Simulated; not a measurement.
# AuSi53 (charge −1): single-point calculation (part 1 of 2)

System: AuSi53 (defect cell, 54 atoms in the cell, total charge −1).
Method: DFT, PBE, plane waves, PAW, spin-polarised.

The structure derives from a Materials Project entry. Figures and captions count atoms from 1; the log counts them from 0 in places.

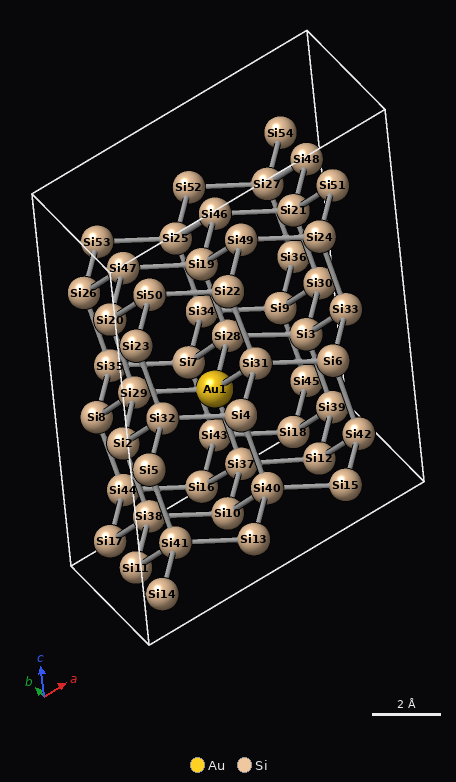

Figure 1. The input geometry (ball-and-stick view of the cell of the calculation, seen slightly off an axis; atoms are numbered from 1 in the order of the input). Near neighbours in the crystal (not all of them lie inside the picture): Au has 4 Si at 2.42 to 2.43 Å; Si has 4 Si at 2.34 to 2.37 Å; Si has 1 Au at 2.42 to 2.43 Å and 3 Si at 2.34 to 2.36 Å.

**Input file**
```yaml
crystal:
  lattice:
    - [-8.2051406327, -8.2051406327, 0.0]
    - [-8.2051406327, 0.0, -8.2051406327]
    - [0.0, -8.2051406327, -8.2051406327]
  atoms:
    - { symbol: Au, position: [0.4165975729, 0.4166084404, 0.4167082246], spin: 0.2 }
    - { symbol: Si, position: [0.0836417546, 0.4170701004, 0.4165638005] }
    - { symbol: Si, position: [0.7492999353, 0.4158430996, 0.4177386159] }
    - { symbol: Si, position: [0.4172714607, 0.0835539595, 0.4166293187] }
    - { symbol: Si, position: [0.0838950055, 0.0833041018, 0.4170650811] }
    - { symbol: Si, position: [0.7518416256, 0.0822556323, 0.4164906706] }
    - { symbol: Si, position: [0.4161930451, 0.7489344384, 0.417715413] }
    - { symbol: Si, position: [0.082410478, 0.7516475773, 0.4164031661] }
    - { symbol: Si, position: [0.7498618488, 0.7496808957, 0.416881915] }
    - { symbol: Si, position: [0.4159784352, 0.4158420913, 0.082821031] }
    - { symbol: Si, position: [0.0822539521, 0.416427198, 0.0840338569] }
    - { symbol: Si, position: [0.7492147768, 0.4159901076, 0.0840149708] }
    - { symbol: Si, position: [0.4166456631, 0.0820046628, 0.0843590898] }
    - { symbol: Si, position: [0.0835585973, 0.0835860495, 0.082752021] }
    - { symbol: Si, position: [0.7501115505, 0.0828475113, 0.0834873403] }
    - { symbol: Si, position: [0.4161372448, 0.7491090635, 0.0839603739] }
    - { symbol: Si, position: [0.083032456, 0.7499174222, 0.0834563415] }
    - { symbol: Si, position: [0.7495504717, 0.7493124628, 0.0840495402] }
    - { symbol: Si, position: [0.4160531522, 0.4157092132, 0.7523060895] }
    - { symbol: Si, position: [0.0836829957, 0.4170515087, 0.7495870738] }
    - { symbol: Si, position: [0.7501386675, 0.4162371747, 0.7503113492] }
    - { symbol: Si, position: [0.4172801286, 0.0835007702, 0.7496834083] }
    - { symbol: Si, position: [0.0836275858, 0.0834229076, 0.7499678709] }
    - { symbol: Si, position: [0.7501439664, 0.0828106702, 0.7505681236] }
    - { symbol: Si, position: [0.4164562928, 0.7499223157, 0.75026729] }
    - { symbol: Si, position: [0.0830577039, 0.7498854566, 0.7505421287] }
    - { symbol: Si, position: [0.7499082205, 0.7496386511, 0.7505217126] }
    - { symbol: Si, position: [0.5006993999, 0.5002501954, 0.5048888973], spin: 0.2 }
    - { symbol: Si, position: [0.1606237417, 0.5042323107, 0.5010030135], spin: 0.2 }
    - { symbol: Si, position: [0.8331772129, 0.499765771, 0.5004022444] }
    - { symbol: Si, position: [0.5044047759, 0.1606775822, 0.5010753216], spin: 0.2 }
    - { symbol: Si, position: [0.1673183624, 0.1670732444, 0.5001639491] }
    - { symbol: Si, position: [0.8337014754, 0.1659939958, 0.5007397112] }
    - { symbol: Si, position: [0.4999580266, 0.8330519416, 0.5003631428] }
    - { symbol: Si, position: [0.1664012267, 0.8331162543, 0.5007650218] }
    - { symbol: Si, position: [0.8328832569, 0.8327595259, 0.5006551089] }
    - { symbol: Si, position: [0.5006413669, 0.5005425383, 0.1608476021], spin: 0.2 }
    - { symbol: Si, position: [0.1661295489, 0.5001080962, 0.1667054114] }
    - { symbol: Si, position: [0.8319357657, 0.4995229688, 0.1677278747] }
    - { symbol: Si, position: [0.500344947, 0.166019858, 0.1668426733] }
    - { symbol: Si, position: [0.1665903289, 0.1663557848, 0.1670136073] }
    - { symbol: Si, position: [0.833357554, 0.1661939341, 0.166664094] }
    - { symbol: Si, position: [0.4997633751, 0.8317015405, 0.1677480071] }
    - { symbol: Si, position: [0.1662806304, 0.8333736637, 0.1665589516] }
    - { symbol: Si, position: [0.833101492, 0.8329234589, 0.1668686012] }
    - { symbol: Si, position: [0.5002581792, 0.5000368823, 0.8332912357] }
    - { symbol: Si, position: [0.1662079454, 0.5001054153, 0.8338122752] }
    - { symbol: Si, position: [0.8332761053, 0.4997276143, 0.8335961695] }
    - { symbol: Si, position: [0.5003156901, 0.165844706, 0.8341531146] }
    - { symbol: Si, position: [0.1672818143, 0.1670891579, 0.8324527651] }
    - { symbol: Si, position: [0.8336528752, 0.1662306166, 0.833571591] }
    - { symbol: Si, position: [0.500002035, 0.8330718075, 0.8334871701] }
    - { symbol: Si, position: [0.1664436402, 0.8334402581, 0.8335269715] }
    - { symbol: Si, position: [0.8331337783, 0.8328743573, 0.8340727346] }
  host:
    lattice:
      - [0.0, 2.7350468776, 2.7350468776]
      - [2.7350468776, 0.0, 2.7350468776]
      - [2.7350468776, 2.7350468776, 0.0]
    atoms:
      - { symbol: Si, position: [0.75, 0.75, 0.75] }
      - { symbol: Si, position: [0.5, 0.5, 0.5] }
basis:
  ecutwfc: 420
  xc_grid: 2
kpoints:
  mp_grid: { grid: [2, 2, 2], shift: [0.5, 0.5, 0.5] }
hamiltonian:
  xc: pbe
scf:
  occupations: { method: gaussian, width: 0.01 }
output:
  forces: true
  eigenvalues: true
magnetization:
  spin_polarized: true
total_charge: -1
```

Machine: 8 threads of AMD EPYC (Zen 3), 189 GiB of memory available, shared host.

Run as:
```bash
dft run input.yaml --threads 8 --pin off --max-ram 20480MiB --backend cpu --events-out ev --progress --plain --runs-dir out
```

**Output**
```
Engine: dft, x86_64-unknown-linux-gnu
Pseudopotentials: kind: paw
Pseudopotential: Au, paw, valence charge 19, recommended cutoff 420 eV (normal), Au.paw
Pseudopotential: Si, paw, valence charge 4, recommended cutoff 420 eV (normal), Si.paw
Functional definition: PBE
  parameter kappa = 0.804
  parameter beta = 0.06672455060314922
  exchange = pbe_x(kappa = kappa, mu = beta*pi^2/3)
  correlation = pbe_c(beta = beta)
Crystal: 54 atoms, lattice volume = 1104.811 Å³
Basis set: ecut = 420 eV, 21595 PW (Γ), exchange–correlation on 160×160×160 points (8 copies of the dense FFT grid, shifted against one another)
Bands: 171, of which v1, the nominal top of the filled ones, is band 116 counted from 1 (115 counted from 0)
Symmetry: 1 space group operations
Space group: P1 (ITA 1), of the structure as read, at distance tolerance 1.0e-4 Å
Magnetic group: BNS 1.1 (UNI 1), of the structure as read, at distance tolerance 1.0e-4 Å
k-points: 4 of 8 (time reversal used)
Non-local potential: Au, projectors of the file, l = 0: 3, l = 1: 2, l = 2: 2, l = 3: 1
Non-local potential: Si, projectors of the file, l = 0: 2, l = 1: 2, l = 2: 2
PAW form: soft (Blöchl's): semilocal exchange-correlation on the pseudo side does not see the compensation charge
PAW one-centre angular grid: Au, 590 points (default); XC on 64 Gauss nodes
PAW one-centre angular grid: Si, 110 points (default); XC on 64 Gauss nodes
Initial density: superposition of atomic densities (chi_scale 0.1, normalization cell, long waves kept (reshape's long-wave potential 0.35 eV rms))
Starting moments: Σ|m| = 1 μB on 5 of 54 sites
Initial wavefunctions: pseudopotential atomic-orbital guess
Functional: x = pbe(κ = 0.804, μ = 0.2195149727645171), c = pbe(β = 0.06672455060314922)
SCF iter   1: F=—  HF=-46882.778868 eV  |F-HF|=—  |Δ(HF+E_count)|=         —  Δρ=6.58e-2 (↑6.58e-2 ↓6.31e-2)  dr2=6.41e2  dr2_m=3.39e-2  M=0.220 μB ∫|m|=0.312 μB  β_m=0.30  ethr=3.10e-3  ⟨swp⟩=6.0  Hψ=6300  notcnv=0  defer=207
preconditioner: auto → Resta (q_TF=auto, 2.103 Å⁻¹)  ε∞=5.5  [insulator: Δε(μ)=0.016 eV  Ē_g=7.846 eV  σ=0.010 eV  W_gap=0.63  n_scr=168 (ndim 8)  ℏωp=16.7 eV  f_vac=0.000  D(μ)=103.11/eV (n_scr^D=1290)  ε∞_Penn≈5.5]
spin=Collinear: Resta preconditioning applied to the charge; magnetization (m = ρ↑ − ρ↓) channel mixes plain (no charge-response kernel on spin).
SCF iter   2: F=—  HF=-46847.825538 eV  |F-HF|=—  |Δ(HF+E_count)|=    3.50e1  Δρ=2.43e-2 (↑2.30e-2 ↓2.43e-2)  dr2=3.93e1  dr2_m=1.34e-2  M=0.499 μB ∫|m|=0.519 μB  β_m=0.30  ethr=3.10e-3  ⟨swp⟩=5.0  Hψ=5897  notcnv=0  defer=364
preconditioner: auto → Kerker (q_TF=auto, 2.103 Å⁻¹)  [metal: Δε(μ)=0.000 eV  Ē_g=8.162 eV  σ=0.010 eV  W_gap=0.01  n_scr=168 (ndim 8)  ℏωp=16.7 eV  f_vac=0.000  D(μ)=28.84/eV (n_scr^D=180)]
spin=Collinear: Kerker preconditioning applied to the charge; magnetization (m = ρ↑ − ρ↓) channel mixes plain (no charge-response kernel on spin).
SCF iter   3: F=—  HF=-46842.599829 eV  |F-HF|=—  |Δ(HF+E_count)|=    5.23e0  Δρ=1.65e-2 (↑1.58e-2 ↓1.65e-2)  dr2=1.63e1  dr2_m=6.06e-3  M=0.500 μB ∫|m|=0.521 μB  β_m=0.30  ethr=3.10e-3  ⟨swp⟩=3.0  Hψ=2600  notcnv=0  defer=372
SCF iter   4: F=—  HF=-46842.701330 eV  |F-HF|=—  |Δ(HF+E_count)|=   1.02e-1  Δρ=1.83e-2 (↑1.83e-2 ↓1.71e-2)  dr2=3.58e1  dr2_m=7.61e-3  M=0.132 μB ∫|m|=0.181 μB  β_m=0.30  ethr=3.10e-3  ⟨swp⟩=4.2  Hψ=2943  notcnv=0  defer=388
SCF iter   5: F=—  HF=-46839.403419 eV  |F-HF|=—  |Δ(HF+E_count)|=    3.30e0  Δρ=2.49e-3 (↑2.28e-3 ↓2.49e-3)  dr2=9.91e-1  dr2_m=1.91e-3  M=0.493 μB ∫|m|=0.504 μB  β_m=0.30  ethr=3.10e-3  ⟨swp⟩=3.9  Hψ=3588  notcnv=0  defer=366
SCF iter   6: F=—  HF=-46839.589912 eV  |F-HF|=—  |Δ(HF+E_count)|=   1.86e-1  Δρ=3.53e-3 (↑3.26e-3 ↓3.53e-3)  dr2=1.80e0  dr2_m=9.82e-4  M=0.500 μB ∫|m|=0.512 μB  β_m=0.30  ethr=4.27e-4  ⟨swp⟩=3.0  Hψ=2753  notcnv=0  defer=370
SCF iter   7: F=—  HF=-46839.353972 eV  |F-HF|=—  |Δ(HF+E_count)|=   2.36e-1  Δρ=1.30e-3 (↑1.20e-3 ↓1.30e-3)  dr2=2.79e-1  dr2_m=5.84e-4  M=0.500 μB ∫|m|=0.515 μB  β_m=0.30  ethr=4.27e-4  ⟨swp⟩=3.0  Hψ=1659  notcnv=0  defer=370
Mixer restart at iter 7: flushing history
spin-set hold released at iteration 7 (site moments contracting): the magnetisation degrees of freedom join the quasi-Newton model from the next iteration; the mixer history was flushed
SCF iter   8: F=—  HF=-46839.338124 eV  |F-HF|=—  |Δ(HF+E_count)|=   1.58e-2  Δρ=8.43e-4 (↑8.31e-4 ↓8.43e-4)  dr2=1.56e-1  dr2_m=3.39e-4  M=0.500 μB ∫|m|=0.516 μB  β_m=0.56  ethr=1.20e-4  ⟨swp⟩=2.0  Hψ=1715  notcnv=0  defer=378
SCF iter   9: F=—  HF=-46839.328857 eV  |F-HF|=—  |Δ(HF+E_count)|=   9.27e-3  Δρ=3.36e-4 (↑3.36e-4 ↓3.29e-4)  dr2=3.45e-2  dr2_m=3.58e-5  M=0.500 μB ∫|m|=0.522 μB  β_m=0.66  ethr=6.71e-5  ⟨swp⟩=3.2  Hψ=1602  notcnv=0  defer=378
SCF iter  10: F=—  HF=-46839.326737 eV  |F-HF|=—  |Δ(HF+E_count)|=   2.12e-3  Δρ=1.34e-4 (↑1.27e-4 ↓1.34e-4)  dr2=3.42e-3  dr2_m=5.89e-6  M=0.507 μB ∫|m|=0.533 μB  β_m=0.83  ethr=1.49e-5  ⟨swp⟩=3.5  Hψ=1818  notcnv=0  defer=378
SCF iter  11: F=—  HF=-46839.326346 eV  |F-HF|=—  |Δ(HF+E_count)|=   3.92e-4  Δρ=4.56e-5 (↑4.56e-5 ↓4.46e-5)  dr2=2.49e-4  dr2_m=8.88e-7  M=0.508 μB ∫|m|=0.533 μB  β_m=0.92  ethr=1.47e-6  ⟨swp⟩=2.2  Hψ=1821  notcnv=0  defer=378
SCF iter  12: F=—  HF=-46839.326385 eV  |F-HF|=—  |Δ(HF+E_count)|=   3.93e-5  Δρ=1.68e-5 (↑1.68e-5 ↓1.59e-5)  dr2=3.40e-5  dr2_m=1.68e-7  M=0.506 μB ∫|m|=0.531 μB  β_m=0.96  ethr=1.07e-7  ⟨swp⟩=2.0  Hψ=1569  notcnv=0  defer=378
SCF iter  13: F=—  HF=-46839.326820 eV  |F-HF|=—  |Δ(HF+E_count)|=   4.35e-4  Δρ=7.52e-6 (↑7.14e-6 ↓7.52e-6)  dr2=4.72e-6  dr2_m=8.69e-8  M=0.506 μB ∫|m|=0.531 μB  β_m=0.94  ethr=1.47e-8  ⟨swp⟩=2.0  Hψ=1746  notcnv=0  defer=378
SCF iter  14: F=—  HF=-46839.326820 eV  |F-HF|=—  |Δ(HF+E_count)|=   1.46e-7  Δρ=3.03e-6 (↑3.03e-6 ↓2.31e-6)  dr2=4.59e-7  dr2_m=3.40e-8  M=0.506 μB ∫|m|=0.531 μB  β_m=0.97  ethr=2.03e-9  ⟨swp⟩=2.0  Hψ=1897  notcnv=0  defer=378
SCF iter  15: F=—  HF=-46839.326820 eV  |F-HF|=—  |Δ(HF+E_count)|=   2.31e-7  Δρ=1.79e-6 (↑1.79e-6 ↓1.40e-6)  dr2=8.26e-8  dr2_m=2.01e-8  M=0.506 μB ∫|m|=0.531 μB  β_m=0.99  ethr=4.31e-11  ⟨swp⟩=17.1  Hψ=9548  notcnv=0
SCF iter  16: F=—  HF=-46839.326820 eV  |F-HF|=—  |Δ(HF+E_count)|=   1.26e-7  Δρ=1.73e-6 (↑1.73e-6 ↓8.15e-7)  dr2=6.49e-8  dr2_m=1.39e-8  M=0.506 μB ∫|m|=0.531 μB  β_m=0.99  ethr=3.56e-11  ⟨swp⟩=5.0  Hψ=4249  notcnv=0
SCF iter  17: F=—  HF=-46839.326820 eV  |F-HF|=—  |Δ(HF+E_count)|=   5.82e-8  Δρ=8.76e-7 (↑8.45e-7 ↓8.76e-7)  dr2=1.56e-8  dr2_m=6.23e-9  M=0.506 μB ∫|m|=0.531 μB  β_m=1.00  ethr=2.80e-11  ⟨swp⟩=4.2  Hψ=3593  notcnv=0
SCF iter  18: F=—  HF=-46839.326820 eV  |F-HF|=—  |Δ(HF+E_count)|=   6.70e-8  Δρ=1.03e-6 (↑1.03e-6 ↓2.59e-7)  dr2=2.90e-8  dr2_m=3.50e-9  M=0.506 μB ∫|m|=0.531 μB  β_m=1.00  ethr=6.71e-12  ⟨swp⟩=4.5  Hψ=3930  notcnv=0
SCF iter  19: F=-46839.326820 eV  HF=-46839.326820 eV  |F-HF|=9.97e-10  |Δ(HF+E_count)|=   2.76e-8  Δρ=1.61e-7 (↑1.55e-7 ↓1.61e-7)  dr2=2.77e-9  dr2_m=9.72e-11  M=0.506 μB ∫|m|=0.531 μB  ethr=6.71e-12  ⟨swp⟩=5.2  Hψ=4602  notcnv=0
SCF 1 converged in 19 iterations: F = -46839.326820 eV  dr2 = 2.77e-9
  greatest PAW one-centre occupation: 1.000 electrons in one spin orbital (limit 2), on the Au atom at site 0 (counted from 0), in its partial waves of l = 0
```

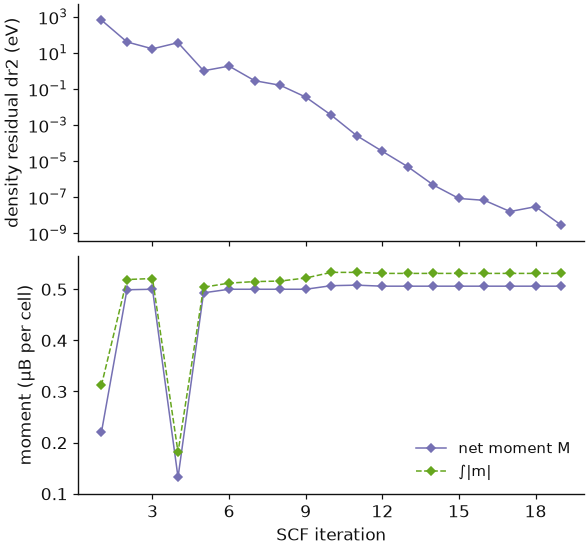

Figure 2. Convergence of the self-consistent field: density residual dr2 and magnetic moment against the SCF iteration. The residual comes down, with one marked jump up, by a factor of about 2, at step 4. The net moment goes from 0.2 to 0.5 μB per cell.

```
SCF converged after 19 iterations
Magnetization: 0.5057 μB (116.2528 up, 115.7472 down)
Absolute magnetization: 0.5319 μB (∫|ρ↑−ρ↓|, with the PAW one-centre terms)
Spin contamination: 0.0024 ħ² per cell (⟨S²⟩ above its minimum at these occupations)
Per-site moments (μB) at R_I (Å): [(0.034002849329053994, 1.0000183322299476), (0.0012812328235067042, 0.9718469099478099), (0.00404316287720947, 0.9719084030674345), (0.001694024814659658, 0.972302850616783), (0.00046284622812535795, 0.9772653258394745), (0.008330243923723522, 0.9671847115364712), (0.004745003011822167, 0.9722411307326928), (0.008586179192780876, 0.9671151872430397), (-8.010891190525766e-5, 0.9765623992810412), (-4.113240457409061e-6, 0.9670300351394389), (0.0005912726400752651, 0.9773434576482787), (0.0053985229638499055, 0.9718218318611268), (0.0005655902986395759, 0.977281277587236), (-7.12952418155729e-5, 0.9773096445522649), (0.00012189219823839166, 0.9761437166305611), (0.005952624305398021, 0.9717894513278355), (0.00012830048258902696, 0.9763019667731064), (0.0003906109606036502, 0.9762304194697227), (0.0014029082537771614, 0.9671215318450587), (0.00412253533521448, 0.9718536983001007), (2.3277867517756613e-5, 0.9765910005240921), (0.004407168392112871, 0.9719257817766305), (0.0001315374324154164, 0.9762951742145026), (0.0002187438406360184, 0.9763855767139434), (8.879516058619468e-6, 0.9766102925476476), (0.0002387461335684321, 0.9761847307206267), (-0.0006561038569368422, 0.97653654397582), (0.0030300483678661347, 0.9671215318450587), (0.03204148059210528, 0.9671151872430397), (0.004218522739996012, 0.9767012603451366), (0.03498341969848062, 0.9671847115364712), (0.0007861622699411637, 0.9762951742145026), (0.0002198731256548775, 0.976385902484801), (0.005040246684411989, 0.9766804814568674), (0.00018943754043068228, 0.9761847307206267), (0.011573019835808232, 0.9751262395522741), (0.018060491291251545, 0.9670300351394389), (0.0003942787284058633, 0.9763109818964885), (0.00013714497192041396, 0.9762398662327798), (0.0004328931559366948, 0.9761437166305611), (0.00016278846869539532, 0.9772653258394745), (4.248432845080551e-5, 0.9761537709094241), (0.00012747843149134094, 0.9762304194697227), (-1.7898876364486277e-5, 0.9763019667731064), (0.0004583014641406383, 0.9767599376522653), (0.0015313052109074202, 0.9752136033025612), (0.0002098227820077931, 0.9761962634420792), (0.007391244593729393, 0.9767085855246903), (0.00022732742654068508, 0.9763855767139434), (0.00048344058335383265, 0.9763005393965063), (0.0007878417069540051, 0.9767274513415408), (0.007859755249537482, 0.9766901465004126), (0.0007453433049854186, 0.9767659391314978), (0.0001245622652677817, 0.9767594080458479)]
Free energy (F): -46839.326820 eV
Harris-Foulkes:  -46839.326820 eV  (|F-HF|=9.97e-10)
Internal energy: -46839.325360 eV  (E = F + TS)
E sigma→0 (E₀):  -46839.326090 eV
Entropy (-TS):   -0.001461 eV (-0.027 meV/atom)
Fermi energy:    6.761549 eV
--- Per-component energies (eV) ---
  E_band       = -230.664907
  E_kinetic    = 2740.124565
  E_local      = -5882.064582  (includes V_loc(G=0)·N_el)
  E_nonlocal   = 1445.880299
  E_hartree    = 2356.132566
  E_xc         = -3156.950616
  E_vxc        = -2757.596030  (∫ρ·V_xc dr)
  E_paw        = -36881.266560  (= ΣΔE_a)
  E_vpaw       = -489.276102  (= ΣTr[D̂ρ^β])
  E_aug_tail   = 0.001843  (compensation charges beyond the density's cutoff)
  E_ewald      = -7461.182875
  E_smearing   = -0.001461  (= −TS)
  E_closure    = 0.000000  (closes the sum)
  E_deformation_potential = -12.461136  (in the stress; not in F)
  Σ components = -46839.326820   (vs F -46839.326820, Δ=0.00e0)
```

Cost: the run behind this (54 atoms in its input) took 2.3 min (wall time) on 8 threads of AMD EPYC (Zen 3). The machine was shared, so the time is rough. The program was a development build.
